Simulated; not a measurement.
**Mg2− (quartet): PBE0, B3LYP over a scan of the distance Mg1–Mg2, aug-cc-pVDZ**

How well do these functionals follow the top wave-function level for Mg2− (quartet) over a scan of the distance Mg1–Mg2?

Program: an electronic-structure code, Gaussian basis. Level of theory: aug-cc-pVDZ, all electrons in the functionals. These are calculated values, not measurements.

The runs, in order: PBE0, B3LYP, at 2.207 Å; 2.426 Å; 2.707 Å; 3.031 Å; 3.336 Å; 3.708 Å; 4.254 Å; 5.028 Å; 6.087 Å; 7.250 Å; 9.203 Å (not every functional at every point).

36 further runs of the same task are left out: 12 for a known fault of the program, 23 that didn't finish, 1 set aside as unsound or not needed.

### Step 1. What is computed

The geometry derives from a PBE0/def2-TZVPD stationary point (not a proven minimum). One bond is set to the value named and the two fragments are kept rigid.

2 atoms, charge -1, spin multiplicity 4.

Atoms are counted from 1 here; the program's logs count them from 0.

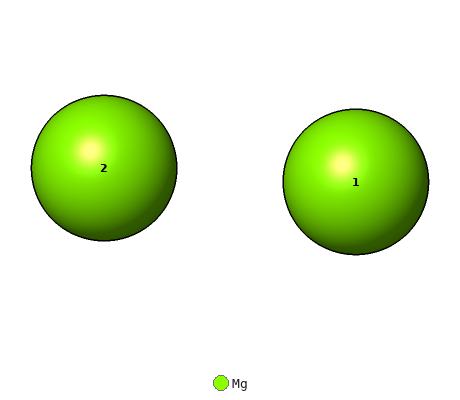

The structure; magnesium green; atoms are numbered from 1 in the order of the file.

No dispersion term is added. B3LYP takes the VWN-RPA correlation.

The geometry shown and the zero of energy belong to the point 2.707 Å. The yardstick, UCCSDT(Q), and other wave-function levels (R restricted, U unrestricted, valence and pair active spaces) come from earlier runs.

### Step 2. PBE0, 2.207 Å

File in.yaml:

```yaml
crystal:
  periodic: [false, false, false]
  atoms:
    - {symbol: Mg, position_ang: [0.000000, 0.000000, 0.000000]}
    - {symbol: Mg, position_ang: [0.000000, 0.000000, 2.207000]}
basis:
  gaussian: {orbitals: aug-cc-pVDZ}
total_charge: -1
magnetization: {spin_polarized: true, initial_magnetization: 3}
hamiltonian: {xc: {name: PBE0}}
output: {orbitals: {seedname: orbitals}}
```

Started as:

```console
$ dft run in.yaml --threads 1 --pin off --events-out ev --progress --plain --max-ram 2393MiB
```

The log of the run:

```text
Functional definition: PBE0
  name "PBE0"
  cite "Adamo & Barone, J. Chem. Phys. 110, 6158 (1999) doi:10.1063/1.478522"
  cite "Perdew, Burke & Ernzerhof, Phys. Rev. Lett. 77, 3865 (1996) doi:10.1103/PhysRevLett.77.3865"
  parent pbe
  parameter a = 0.25
  parameter kappa = 0.804
  parameter beta = 0.06672455060314922
  exchange = (1 - a)*pbe_x(kappa = kappa, mu = beta*pi^2/3) + a*exact_x
  correlation = pbe_c(beta = beta)
526 factors; integrals over basis functions are off by at most 9.5e-4 eV
mean field evaluation 1: about -10878.9055 eV, gradient 7.8e0 eV
mean field evaluation 2: about -10879.4861 eV, gradient 8.3e0 eV
mean field evaluation 4: about -10880.7683 eV, gradient 2.6e-1 eV
mean field evaluation 8: about -10881.1073 eV, gradient 1.1e-2 eV
mean field evaluation 16: about -10881.1073 eV, gradient 8.4e-5 eV
mean field evaluation 32: about -10879.0764 eV, gradient 4.3e-1 eV
mean field evaluation 64: about -10880.6575 eV, gradient 3.9e-1 eV
mean field evaluation 96: about -10879.4495 eV, gradient 3.8e0 eV
mean field evaluation 128: about -10879.8127 eV, gradient 5.0e-3 eV
mean field -10881.10726472 eV, -399.8733164990 hartree, gradient 1.1e-5 eV, S^2 3.765119; 15 other end points of the search recorded, 0 dependent functions left out
reference -10881.10729712 eV, -399.8733176896 hartree; 14, 11 occupied and 40, 43 virtual orbitals, 526 factors
Total energy: -10881.10729712 eV, -399.8733176896 hartree
```

Wall time 17 s (1 thread of Arm Neoverse V1, shared host).

From the report: ⟨S²⟩ of the determinant 3.765 (pure quartet: 3.75).

### Step 3. PBE0, 2.426 Å

in.yaml: that of step 2 with these lines changed.

```diff
@@ -4,3 +4,3 @@
     - {symbol: Mg, position_ang: [0.000000, 0.000000, 0.000000]}
-    - {symbol: Mg, position_ang: [0.000000, 0.000000, 2.207000]}
+    - {symbol: Mg, position_ang: [0.000000, 0.000000, 2.426000]}
 basis:
```

The command is unchanged.

The log of the run, shortened:

```text
Functional definition: PBE0
  name "PBE0"
  cite "Adamo & Barone, J. Chem. Phys. 110, 6158 (1999) doi:10.1063/1.478522"
  cite "Perdew, Burke & Ernzerhof, Phys. Rev. Lett. 77, 3865 (1996) doi:10.1103/PhysRevLett.77.3865"
  parent pbe
[...]
526 factors; integrals over basis functions are off by at most 7.9e-4 eV
[...]
mean field -10881.63217583 eV, -399.8926066267 hartree, gradient 8.5e-6 eV, S^2 3.771065; 15 other end points of the search recorded, 0 dependent functions left out
reference -10881.63220805 eV, -399.8926078107 hartree; 14, 11 occupied and 40, 43 virtual orbitals, 526 factors
Total energy: -10881.63220805 eV, -399.8926078107 hartree
```

Wall time 18 s (1 thread of Arm Neoverse V1, shared host).

From the report: ⟨S²⟩ of the determinant 3.771 (pure quartet: 3.75).

### Step 4. PBE0, 2.707 Å

File in.yaml:

```yaml
crystal:
  periodic: [false, false, false]
  atoms:
    - {symbol: Mg, position_ang: [0.000000, 0.000000, 0.000000]}
    - {symbol: Mg, position_ang: [0.000000, 0.000000, 2.706600]}
basis:
  gaussian: {orbitals: aug-cc-pVDZ}
total_charge: -1
magnetization: {spin_polarized: true, initial_magnetization: 3}
hamiltonian: {xc: {name: PBE0}}
output: {forces: true, orbitals: {seedname: orbitals}}
```

Launched as before.

The log of the run, shortened:

```text
Functional definition: PBE0
  name "PBE0"
  cite "Adamo & Barone, J. Chem. Phys. 110, 6158 (1999) doi:10.1063/1.478522"
  cite "Perdew, Burke & Ernzerhof, Phys. Rev. Lett. 77, 3865 (1996) doi:10.1103/PhysRevLett.77.3865"
  parent pbe
[...]
526 factors; integrals over basis functions are off by at most 5.2e-4 eV
[...]
mean field -10881.81915202 eV, -399.8994778747 hartree, gradient 2.1e-6 eV, S^2 3.778591; 15 other end points of the search recorded, 0 dependent functions left out
[...]
reference -10881.81918421 eV, -399.8994790577 hartree; 14, 11 occupied and 40, 43 virtual orbitals, 526 factors
Total energy: -10881.81918421 eV, -399.8994790577 hartree
Atom 0 at     0.000000     0.000000     0.000000 Å, force    -0.000000     0.000000    -0.030361 eV/Å
Atom 1 at     0.000000     0.000000     2.706600 Å, force    -0.000000    -0.000000     0.030361 eV/Å
Dipole moment:    -0.000000     0.000000    -0.000000 e Å
```

Wall time 20 s (1 thread of Arm Neoverse V1, shared host).

From the report: ⟨S²⟩ of the determinant 3.779 (pure quartet: 3.75).

### Step 5. PBE0, 3.031 Å

File in.yaml:

```yaml
crystal:
  periodic: [false, false, false]
  atoms:
    - {symbol: Mg, position_ang: [0.000000, 0.000000, 0.000000]}
    - {symbol: Mg, position_ang: [0.000000, 0.000000, 3.031000]}
basis:
  gaussian: {orbitals: aug-cc-pVDZ}
total_charge: -1
magnetization: {spin_polarized: true, initial_magnetization: 3}
hamiltonian: {xc: {name: PBE0}}
output: {orbitals: {seedname: orbitals}}
```

The command is unchanged.

The log of the run, shortened:

```text
Functional definition: PBE0
  name "PBE0"
  cite "Adamo & Barone, J. Chem. Phys. 110, 6158 (1999) doi:10.1063/1.478522"
  cite "Perdew, Burke & Ernzerhof, Phys. Rev. Lett. 77, 3865 (1996) doi:10.1103/PhysRevLett.77.3865"
  parent pbe
[...]
526 factors; integrals over basis functions are off by at most 7.2e-4 eV
[...]
mean field -10881.69700968 eV, -399.8949892264 hartree, gradient 3.4e-6 eV, S^2 3.780806; 23 other end points of the search recorded, 0 dependent functions left out
reference -10881.69704082 eV, -399.8949903711 hartree; 14, 11 occupied and 40, 43 virtual orbitals, 526 factors
Total energy: -10881.69704082 eV, -399.8949903711 hartree
```

Run time: 33 s. Hardware: 1 thread of Arm Neoverse V1, shared host.

From the report: ⟨S²⟩ of the determinant 3.781 (pure quartet: 3.75).

From 2.707 Å: +2.8 kcal/mol.

### Step 6. PBE0, 3.336 Å

in.yaml: that of step 5 with these lines changed.

```diff
@@ -4,3 +4,3 @@
     - {symbol: Mg, position_ang: [0.000000, 0.000000, 0.000000]}
-    - {symbol: Mg, position_ang: [0.000000, 0.000000, 3.031000]}
+    - {symbol: Mg, position_ang: [0.000000, 0.000000, 3.336000]}
 basis:
```

Same command.

The log of the run, shortened:

```text
Functional definition: PBE0
  name "PBE0"
  cite "Adamo & Barone, J. Chem. Phys. 110, 6158 (1999) doi:10.1063/1.478522"
  cite "Perdew, Burke & Ernzerhof, Phys. Rev. Lett. 77, 3865 (1996) doi:10.1103/PhysRevLett.77.3865"
  parent pbe
[...]
526 factors; integrals over basis functions are off by at most 6.7e-4 eV
[...]
mean field -10881.50681382 eV, -399.8879996576 hartree, gradient 3.5e-6 eV, S^2 3.753416; 19 other end points of the search recorded, 0 dependent functions left out
reference -10881.50684617 eV, -399.8880008465 hartree; 14, 11 occupied and 40, 43 virtual orbitals, 526 factors
Total energy: -10881.50684617 eV, -399.8880008465 hartree
```

Wall time 26 s (1 thread of Arm Neoverse V1, shared host).

From the report: ⟨S²⟩ of the determinant 3.753 (pure quartet: 3.75).

From 2.707 Å: +7.2 kcal/mol.

### Step 7. PBE0, 3.708 Å

File in.yaml:

```yaml
crystal:
  periodic: [false, false, false]
  atoms:
    - {symbol: Mg, position_ang: [0.000000, 0.000000, 0.000000]}
    - {symbol: Mg, position_ang: [0.000000, 0.000000, 3.708000]}
basis:
  gaussian: {orbitals: aug-cc-pVDZ}
total_charge: -1
magnetization: {spin_polarized: true, initial_magnetization: 3}
hamiltonian: {xc: {name: PBE0}}
output: {forces: true, orbitals: {seedname: orbitals}}
```

Launched as before.

The log of the run, shortened:

```text
Functional definition: PBE0
  name "PBE0"
  cite "Adamo & Barone, J. Chem. Phys. 110, 6158 (1999) doi:10.1063/1.478522"
  cite "Perdew, Burke & Ernzerhof, Phys. Rev. Lett. 77, 3865 (1996) doi:10.1103/PhysRevLett.77.3865"
  parent pbe
[...]
526 factors; integrals over basis functions are off by at most 5.9e-4 eV
[...]
mean field -10881.21410717 eV, -399.8772428866 hartree, gradient 3.5e-9 eV, S^2 3.753328; 20 other end points of the search recorded, 0 dependent functions left out
[...]
reference -10881.21414004 eV, -399.8772440945 hartree; 14, 11 occupied and 40, 43 virtual orbitals, 526 factors
Total energy: -10881.21414004 eV, -399.8772440945 hartree
Atom 0 at     0.000000     0.000000     0.000000 Å, force     0.000000     0.000000     0.815254 eV/Å
Atom 1 at     0.000000     0.000000     3.708000 Å, force    -0.000000    -0.000000    -0.815254 eV/Å
Dipole moment:    -0.000000    -0.000000     0.000000 e Å
```

Run time: 32 s. Hardware: 1 thread of Arm Neoverse V1, shared host.

From the report: ⟨S²⟩ of the determinant 3.753 (pure quartet: 3.75).

From 2.707 Å: +14.0 kcal/mol.

### Step 8. PBE0, 4.254 Å

in.yaml: that of step 7 with these lines changed.

```diff
@@ -4,3 +4,3 @@
     - {symbol: Mg, position_ang: [0.000000, 0.000000, 0.000000]}
-    - {symbol: Mg, position_ang: [0.000000, 0.000000, 3.708000]}
+    - {symbol: Mg, position_ang: [0.000000, 0.000000, 4.254000]}
 basis:
```

The command is unchanged.

The log of the run, shortened:

```text
Functional definition: PBE0
  name "PBE0"
  cite "Adamo & Barone, J. Chem. Phys. 110, 6158 (1999) doi:10.1063/1.478522"
  cite "Perdew, Burke & Ernzerhof, Phys. Rev. Lett. 77, 3865 (1996) doi:10.1103/PhysRevLett.77.3865"
  parent pbe
[...]
526 factors; integrals over basis functions are off by at most 4.6e-4 eV
[...]
mean field -10880.87007946 eV, -399.8646001017 hartree, gradient 5.8e-6 eV, S^2 3.760252; 19 other end points of the search recorded, 0 dependent functions left out
[...]
reference -10880.87011536 eV, -399.8646014210 hartree; 14, 11 occupied and 40, 43 virtual orbitals, 526 factors
Total energy: -10880.87011536 eV, -399.8646014210 hartree
Atom 0 at     0.000000     0.000000     0.000000 Å, force    -0.000000    -0.000000     0.445227 eV/Å
Atom 1 at     0.000000     0.000000     4.254000 Å, force     0.000000     0.000000    -0.445227 eV/Å
Dipole moment:     0.000000    -0.000000    -0.519521 e Å
```

It took 33 s on 1 thread of Arm Neoverse V1, shared host.

From the report: ⟨S²⟩ of the determinant 3.760 (pure quartet: 3.75).

From 2.707 Å: +21.9 kcal/mol.

### Step 9. PBE0, 5.028 Å

in.yaml: that of step 8 with these lines changed.

```diff
@@ -4,3 +4,3 @@
     - {symbol: Mg, position_ang: [0.000000, 0.000000, 0.000000]}
-    - {symbol: Mg, position_ang: [0.000000, 0.000000, 4.254000]}
+    - {symbol: Mg, position_ang: [0.000000, 0.000000, 5.028000]}
 basis:
```

Same command.

The log of the run, shortened:

```text
Functional definition: PBE0
  name "PBE0"
  cite "Adamo & Barone, J. Chem. Phys. 110, 6158 (1999) doi:10.1063/1.478522"
  cite "Perdew, Burke & Ernzerhof, Phys. Rev. Lett. 77, 3865 (1996) doi:10.1103/PhysRevLett.77.3865"
  parent pbe
[...]
526 factors; integrals over basis functions are off by at most 3.8e-4 eV
[...]
mean field -10880.64139965 eV, -399.8561962734 hartree, gradient 1.9e-7 eV, S^2 3.755333; 17 other end points of the search recorded, 0 dependent functions left out
[...]
reference -10880.64143856 eV, -399.8561977034 hartree; 14, 11 occupied and 40, 43 virtual orbitals, 526 factors
Total energy: -10880.64143856 eV, -399.8561977034 hartree
Atom 0 at     0.000000     0.000000     0.000000 Å, force    -0.000000    -0.000000     0.195002 eV/Å
Atom 1 at     0.000000     0.000000     5.028000 Å, force     0.000000     0.000000    -0.195002 eV/Å
Dipole moment:     0.000000    -0.000000     0.899279 e Å
```

Run time: 36 s. Hardware: 1 thread of Arm Neoverse V1, shared host.

From the report: ⟨S²⟩ of the determinant 3.755 (pure quartet: 3.75).

From 2.707 Å: +27.2 kcal/mol.

### Step 10. PBE0, 6.087 Å

File in.yaml:

```yaml
crystal:
  periodic: [false, false, false]
  atoms:
    - {symbol: Mg, position_ang: [0.000000, 0.000000, 0.000000]}
    - {symbol: Mg, position_ang: [0.000000, 0.000000, 6.087000]}
basis:
  gaussian: {orbitals: aug-cc-pVDZ}
total_charge: -1
magnetization: {spin_polarized: true, initial_magnetization: 3}
hamiltonian: {xc: {name: PBE0}}
output: {orbitals: {seedname: orbitals}}
```

The command is unchanged.

The log of the run, shortened:

```text
Functional definition: PBE0
  name "PBE0"
  cite "Adamo & Barone, J. Chem. Phys. 110, 6158 (1999) doi:10.1063/1.478522"
  cite "Perdew, Burke & Ernzerhof, Phys. Rev. Lett. 77, 3865 (1996) doi:10.1103/PhysRevLett.77.3865"
  parent pbe
[...]
526 factors; integrals over basis functions are off by at most 4.8e-4 eV
[...]
mean field -10880.50114452 eV, -399.8510419924 hartree, gradient 6.3e-6 eV, S^2 3.751855; 10 other end points of the search recorded, 0 dependent functions left out
reference -10880.50118604 eV, -399.8510435184 hartree; 14, 11 occupied and 40, 43 virtual orbitals, 526 factors
Total energy: -10880.50118604 eV, -399.8510435184 hartree
```

Run time: 31 s. Hardware: 1 thread of Arm Neoverse V1, shared host.

From the report: ⟨S²⟩ of the determinant 3.752 (pure quartet: 3.75).

From 2.707 Å: +30.4 kcal/mol.

### Step 11. PBE0, 7.250 Å

File in.yaml:

```yaml
crystal:
  periodic: [false, false, false]
  atoms:
    - {symbol: Mg, position_ang: [0.000000, 0.000000, 0.000000]}
    - {symbol: Mg, position_ang: [0.000000, 0.000000, 7.250000]}
basis:
  gaussian: {orbitals: aug-cc-pVDZ}
total_charge: -1
magnetization: {spin_polarized: true, initial_magnetization: 3}
hamiltonian: {xc: {name: PBE0}}
output: {forces: true, orbitals: {seedname: orbitals}}
```

Same command.

The log of the run, shortened:

```text
Functional definition: PBE0
  name "PBE0"
  cite "Adamo & Barone, J. Chem. Phys. 110, 6158 (1999) doi:10.1063/1.478522"
  cite "Perdew, Burke & Ernzerhof, Phys. Rev. Lett. 77, 3865 (1996) doi:10.1103/PhysRevLett.77.3865"
  parent pbe
[...]
526 factors; integrals over basis functions are off by at most 3.1e-4 eV
[...]
mean field -10880.43213110 eV, -399.8485057961 hartree, gradient 2.6e-8 eV, S^2 3.750945; 28 other end points of the search recorded, 0 dependent functions left out
[...]
reference -10880.43217469 eV, -399.8485073982 hartree; 14, 11 occupied and 40, 43 virtual orbitals, 526 factors
Total energy: -10880.43217469 eV, -399.8485073982 hartree
Atom 0 at     0.000000     0.000000     0.000000 Å, force     0.000000    -0.000000     0.036986 eV/Å
Atom 1 at     0.000000     0.000000     7.250000 Å, force    -0.000000     0.000000    -0.036986 eV/Å
Dipole moment:     0.000000    -0.000000    -1.772041 e Å
```

It took 78 s on 1 thread of Arm Neoverse V1, shared host.

From the report: ⟨S²⟩ of the determinant 3.751 (pure quartet: 3.75).

From 2.707 Å: +32.0 kcal/mol.

### Step 12. B3LYP, 2.207 Å

File in.yaml:

```yaml
crystal:
  periodic: [false, false, false]
  atoms:
    - {symbol: Mg, position_ang: [0.000000, 0.000000, 0.000000]}
    - {symbol: Mg, position_ang: [0.000000, 0.000000, 2.207000]}
basis:
  gaussian: {orbitals: aug-cc-pVDZ}
total_charge: -1
magnetization: {spin_polarized: true, initial_magnetization: 3}
hamiltonian: {xc: {name: B3LYP}}
```

Launched as before.

The log of the run, shortened:

```text
Functional definition: B3LYP
  name "B3LYP"
  cite "Stephens, Devlin, Chabalowski & Frisch, J. Phys. Chem. 98, 11623 (1994) doi:10.1021/j100096a001"
  cite "Becke, Phys. Rev. A 38, 3098 (1988) doi:10.1103/PhysRevA.38.3098"
  cite "Lee, Yang & Parr, Phys. Rev. B 37, 785 (1988) doi:10.1103/PhysRevB.37.785"
  cite "Vosko, Wilk & Nusair, Can. J. Phys. 58, 1200 (1980) doi:10.1139/p80-159"
[...]
526 factors; integrals over basis functions are off by at most 9.5e-4 eV
[...]
mean field -10887.64110993 eV, -400.1134308817 hartree, gradient 8.4e-6 eV, S^2 3.757291; 15 other end points of the search recorded, 0 dependent functions left out
reference -10887.64126164 eV, -400.1134364570 hartree; 14, 11 occupied and 40, 43 virtual orbitals, 526 factors
Total energy: -10887.64126164 eV, -400.1134364570 hartree
```

It took 21 s on 1 thread of Arm Neoverse V1, shared host.

From the report: ⟨S²⟩ of the determinant 3.757 (pure quartet: 3.75).

### Step 13. B3LYP, 2.426 Å

in.yaml: that of step 12 with these lines changed.

```diff
@@ -4,3 +4,3 @@
     - {symbol: Mg, position_ang: [0.000000, 0.000000, 0.000000]}
-    - {symbol: Mg, position_ang: [0.000000, 0.000000, 2.207000]}
+    - {symbol: Mg, position_ang: [0.000000, 0.000000, 2.426000]}
 basis:
```

The command is unchanged.

The log of the run, shortened:

```text
Functional definition: B3LYP
  name "B3LYP"
  cite "Stephens, Devlin, Chabalowski & Frisch, J. Phys. Chem. 98, 11623 (1994) doi:10.1021/j100096a001"
  cite "Becke, Phys. Rev. A 38, 3098 (1988) doi:10.1103/PhysRevA.38.3098"
  cite "Lee, Yang & Parr, Phys. Rev. B 37, 785 (1988) doi:10.1103/PhysRevB.37.785"
  cite "Vosko, Wilk & Nusair, Can. J. Phys. 58, 1200 (1980) doi:10.1139/p80-159"
[...]
526 factors; integrals over basis functions are off by at most 7.9e-4 eV
[...]
mean field -10888.15300357 eV, -400.1322426262 hartree, gradient 5.9e-6 eV, S^2 3.760695; 14 other end points of the search recorded, 0 dependent functions left out
reference -10888.15315557 eV, -400.1322482120 hartree; 14, 11 occupied and 40, 43 virtual orbitals, 526 factors
Total energy: -10888.15315557 eV, -400.1322482120 hartree
```

Run time: 20 s. Hardware: 1 thread of Arm Neoverse V1, shared host.

From the report: ⟨S²⟩ of the determinant 3.761 (pure quartet: 3.75).

### Step 14. B3LYP, 2.707 Å

in.yaml: that of step 13 with these lines changed.

```diff
@@ -4,3 +4,3 @@
     - {symbol: Mg, position_ang: [0.000000, 0.000000, 0.000000]}
-    - {symbol: Mg, position_ang: [0.000000, 0.000000, 2.426000]}
+    - {symbol: Mg, position_ang: [0.000000, 0.000000, 2.706600]}
 basis:
```

Same command.

The log of the run, shortened:

```text
Functional definition: B3LYP
  name "B3LYP"
  cite "Stephens, Devlin, Chabalowski & Frisch, J. Phys. Chem. 98, 11623 (1994) doi:10.1021/j100096a001"
  cite "Becke, Phys. Rev. A 38, 3098 (1988) doi:10.1103/PhysRevA.38.3098"
  cite "Lee, Yang & Parr, Phys. Rev. B 37, 785 (1988) doi:10.1103/PhysRevB.37.785"
  cite "Vosko, Wilk & Nusair, Can. J. Phys. 58, 1200 (1980) doi:10.1139/p80-159"
[...]
526 factors; integrals over basis functions are off by at most 5.2e-4 eV
[...]
mean field -10888.33959427 eV, -400.1390997077 hartree, gradient 1.9e-6 eV, S^2 3.764978; 16 other end points of the search recorded, 0 dependent functions left out
reference -10888.33974724 eV, -400.1391053294 hartree; 14, 11 occupied and 40, 43 virtual orbitals, 526 factors
Total energy: -10888.33974724 eV, -400.1391053294 hartree
```

Wall time 24 s (1 thread of Arm Neoverse V1, shared host).

From the report: ⟨S²⟩ of the determinant 3.765 (pure quartet: 3.75).

### Step 15. B3LYP, 3.031 Å

in.yaml: that of step 14 with these lines changed.

```diff
@@ -4,3 +4,3 @@
     - {symbol: Mg, position_ang: [0.000000, 0.000000, 0.000000]}
-    - {symbol: Mg, position_ang: [0.000000, 0.000000, 2.706600]}
+    - {symbol: Mg, position_ang: [0.000000, 0.000000, 3.031000]}
 basis:
```

Launched as before.

The log of the run, shortened:

```text
Functional definition: B3LYP
  name "B3LYP"
  cite "Stephens, Devlin, Chabalowski & Frisch, J. Phys. Chem. 98, 11623 (1994) doi:10.1021/j100096a001"
  cite "Becke, Phys. Rev. A 38, 3098 (1988) doi:10.1103/PhysRevA.38.3098"
  cite "Lee, Yang & Parr, Phys. Rev. B 37, 785 (1988) doi:10.1103/PhysRevB.37.785"
  cite "Vosko, Wilk & Nusair, Can. J. Phys. 58, 1200 (1980) doi:10.1139/p80-159"
[...]
526 factors; integrals over basis functions are off by at most 7.2e-4 eV
[...]
mean field -10888.26359050 eV, -400.1363066208 hartree, gradient 6.1e-6 eV, S^2 3.753407; 26 other end points of the search recorded, 0 dependent functions left out
reference -10888.26374796 eV, -400.1363124074 hartree; 14, 11 occupied and 40, 43 virtual orbitals, 526 factors
Total energy: -10888.26374796 eV, -400.1363124074 hartree
```

Wall time 57 s (1 thread of Arm Neoverse V1, shared host).

From the report: ⟨S²⟩ of the determinant 3.753 (pure quartet: 3.75).

From 2.707 Å: +1.8 kcal/mol.

### Step 16. B3LYP, 3.336 Å

in.yaml: that of step 15 with these lines changed.

```diff
@@ -4,3 +4,3 @@
     - {symbol: Mg, position_ang: [0.000000, 0.000000, 0.000000]}
-    - {symbol: Mg, position_ang: [0.000000, 0.000000, 3.031000]}
+    - {symbol: Mg, position_ang: [0.000000, 0.000000, 3.336000]}
 basis:
```

Launched as before.

The log of the run, shortened:

```text
Functional definition: B3LYP
  name "B3LYP"
  cite "Stephens, Devlin, Chabalowski & Frisch, J. Phys. Chem. 98, 11623 (1994) doi:10.1021/j100096a001"
  cite "Becke, Phys. Rev. A 38, 3098 (1988) doi:10.1103/PhysRevA.38.3098"
  cite "Lee, Yang & Parr, Phys. Rev. B 37, 785 (1988) doi:10.1103/PhysRevB.37.785"
  cite "Vosko, Wilk & Nusair, Can. J. Phys. 58, 1200 (1980) doi:10.1139/p80-159"
[...]
526 factors; integrals over basis functions are off by at most 6.7e-4 eV
[...]
mean field -10888.10506866 eV, -400.1304810505 hartree, gradient 8.1e-6 eV, S^2 3.753425; 19 other end points of the search recorded, 0 dependent functions left out
reference -10888.10522841 eV, -400.1304869213 hartree; 14, 11 occupied and 40, 43 virtual orbitals, 526 factors
Total energy: -10888.10522841 eV, -400.1304869213 hartree
```

It took 25 s on 1 thread of Arm Neoverse V1, shared host.

From the report: ⟨S²⟩ of the determinant 3.753 (pure quartet: 3.75).

From 2.707 Å: +5.4 kcal/mol.

(Continued in part 2 of 2.)
